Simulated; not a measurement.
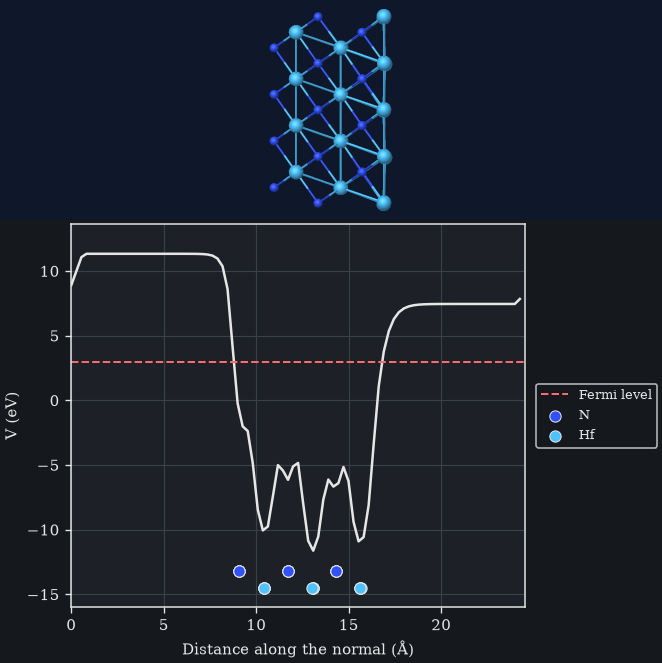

Plane-averaged electrostatic potential energy of an electron across the slab; circles at the bottom mark the heights of the atoms. The structure is drawn too. System: a (111) slab cut from HfN (Fm-3m), ended by Hf above and N below, 24 atoms in the cell, the slab at its places in the relaxed adsorbed structure. Method: DFT PBE+D3(BJ), scalar-relativistic, plane waves, PAW, no spin polarisation, 4×4×1 k mesh, 420 eV cutoff, Gaussian smearing of 0.1 eV.

The work function is 4.48 eV at the right face and 8.36 eV at the left. The vacuum level is 3.88 eV higher at the left than at the right, so the slab carries a dipole along its normal; the ramp in the vacuum, at or near the edge of the plot, is the dipole correction that keeps each side flat. The outermost atoms are 6.6 Å apart, which leaves 17.9 Å of vacuum in a cell 24.5 Å high.

The atoms aren't at rest in this cell (largest force 6.5 eV/Å), so the relaxed material can differ. Spin-orbit coupling is left out, which matters for Hf.

Time and hardware: the PBE+D3(BJ) single point behind this (24 atoms in its input) took 75 s of wall time on 4 threads of Arm Neoverse V2, with a peak memory of 3.9 GiB. The host was shared with other jobs. The program was a development build.
